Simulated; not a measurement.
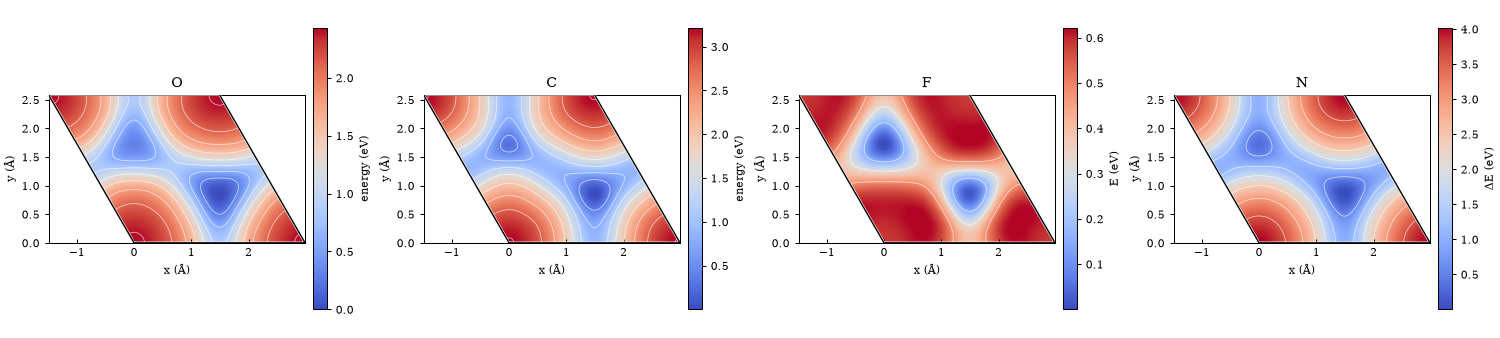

Four maps of one series, each from its own lowest grid point and on its own colour scale; the adsorbate changes from map to map. Adsorbates on a Ta(111) slab cut from the Fm-3m phase, its upper half relaxed before the scan (3 atoms of substrate and one adsorbate in a 1 × 1 cell). The adsorbate is moved over the surface cell; relaxed at each place: the height of the adsorbate's atoms; substrate rigid; the origin of the map has the adsorbate above Ta3. Places are given modulo a cell vector. The map is drawn in real space over the plane of the surface. The grid has 6 × 6 points. All energies are given in eV relative to the lowest grid point. With one adsorbate in each 1 × 1 cell, its nearest image is 3.0 Å away, so neighbouring adsorbates interact. Method: DFT PBE, scalar-relativistic, plane waves, PAW. Settings: cutoff 420 eV, k-mesh 9×9×1, gaussian smearing 0.1 eV, no spin polarisation.

Drawn: a smooth colour map with a few white contour lines, the outline of one cell of the plane. Between grid points the surface is interpolated.

The span runs from the lowest to the highest grid point.

| adsorbate | lowest grid point | span (eV) | height there (Å) |
| --- | --- | --- | --- |
| O | a threefold hollow over a third-layer Ta atom | 2.43 | 1.10 |
| C | a threefold hollow over a third-layer Ta atom | 3.21 | 1.03 |
| F | a threefold hollow over a second-layer Ta atom | 0.62 | 1.43 |
| N | a threefold hollow over a third-layer Ta atom | 4.01 | 0.96 |

One more map of the series was computed, for the adsorbate Si. What do you expect for it?

The computed span is 0.72 eV, within the range of the others. The lowest grid point is a threefold hollow over a third-layer Ta atom, as for O, C and N. The height there is 2.19 Å.

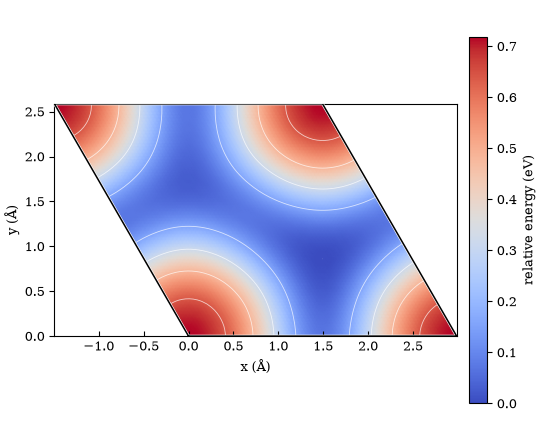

The map for Si.

PAW datasets: the set soft_1.

Run times: 5 timed runs behind this (inputs of 4 atoms) took 2.1 to 17 min of wall time each (median 7.2 min), on one thread of various AMD EPYC, Arm Neoverse and Intel Xeon processors. Launch command: `dft run input.yaml --threads 1 --pin off --max-ram 3072MiB --backend cpu --events-out ev --progress --plain --runs-dir out`. The hosts were shared with other jobs. The program was a development build.
